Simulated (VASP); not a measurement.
## TlBi2: electronic free energy of the static lattice less the lowest against volume, fitted and tested on a withheld row

System: TlBi2, 1 Tl and 2 Bi in the cell, space group P6/mmm. From the study “TlBi2: structure and properties in VASP”.

Method: rev-vdW-DF2; plane waves and PAW (Tl_d, Bi_d) (VASP 6.6.1). Settings shared by all rows: PAW datasets (Tl_d, Bi_d), PAW release PBE 64, 5×5×7 k-mesh, ENCUT 400 eV, ISMEAR 1, SIGMA 0.2 eV. Spin-orbit coupling is left out, and with elements this heavy it would split and shift bands near the Fermi level. The k-sampling is coarse for a metal, so the Fermi level, pressures and the shape of the cell carry errors. With an odd electron count and no spin the cell is a metal by construction. Modes at Γ alone can't show that the crystal is stable at other wave vectors. No search among competing phases was made, and a listed structure need not be the one stable at ambient conditions. All values are for a static lattice at zero temperature.

Each row is one run; the cell is scaled evenly and the fractional positions agree within 0.0002.

Results; the value marked ? is withheld:

```csv
volume (Å³/atom),electronic free energy of the static lattice less the lowest (meV/atom)
29.685,19.16
30.317,8.42
30.948,?
31.58,0.00
32.212,1.34
32.843,5.83
33.475,13.10
```

**Question.** Choose a law, fit it, and give the withheld electronic free energy of the static lattice less the lowest (volume = 30.948 Å³/atom).

**Law.** Energy against volume follows the Birch–Murnaghan form, which is a polynomial in the Eulerian strain: third order, a cubic in t = (V/31.58)^(−2/3) − 1. In symbols, E = c0 + c1 t + c2 t² + c3 t³, with electronic free energy of the static lattice less the lowest in meV/atom.

**Fit.** Least squares on 6 rows gives c0 = 2.2642e-4, c1 = 27.1279, c2 = 9935.56 and c3 = 5263.62.

```csv
volume (Å³/atom),t,computed,fit,computed − fit
29.685,0.042118,19.16,19.161,-0.001
30.317,0.027584,8.42,8.419,0.001
31.58,0,0.00,0.000,0.000
32.212,-0.013123,1.34,1.343,-0.003
32.843,-0.025804,5.83,5.825,0.005
33.475,-0.038105,13.10,13.102,-0.002
```

The slope vanishes at t = -0.001367, so the minimum lies at V = 31.58 × (1 + t)^(−3/2) = 31.64 Å³/atom. There B = V d²E/dV² = (4/9)(1 + t)² (d²E/dt²) / V = 44.5 GPa.

Shape and fractional positions are held, so this modulus can lie above that of a cell free to relax.

**Prediction.** At volume = 30.948 Å³/atom, t = 0.013568, so the law predicts 2.211 meV/atom. The computed value is 2.20 meV/atom, 0.011 below the prediction. The row lies between fitted rows, so this is an interpolation. The miss is 4.3 times the rms residual of the fit, 0.002.

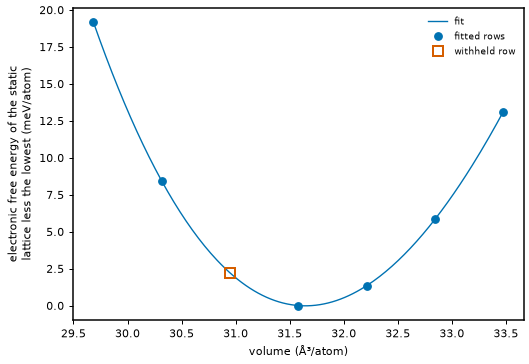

The rows, the fitted law and the withheld row.

Measured cost of this study's runs, whether or not they are used above (VASP, SCF, rev-vdW-DF2, TlBi2, 3 atoms, k-mesh 5×5×7, cutoff 400 eV): 7 runs, 32 to 35 s each, on 2 MPI ranks of Intel Xeon 6975P-C (Granite Rapids), shared host.

[Lines on the potential files, build, host, timing and source positions are cut from VASP's logs without a mark.]

[Logs are printed without paths, hosts, clocks, repeated set-up lines and the standing remarks that a program may print on its own settings, such as how far it seeks lower states.]

[Hosts, paths, dates, database ids (printed as entryN), source tags and the programs' standing remarks are cut or masked in the printed files.]

[A measured line is paired with the nearest computed mode of its activity, which favours agreement.]

[In band tables of VASP the shares of atoms and orbitals are scaled to a sum of 1 inside the atoms' spheres.]
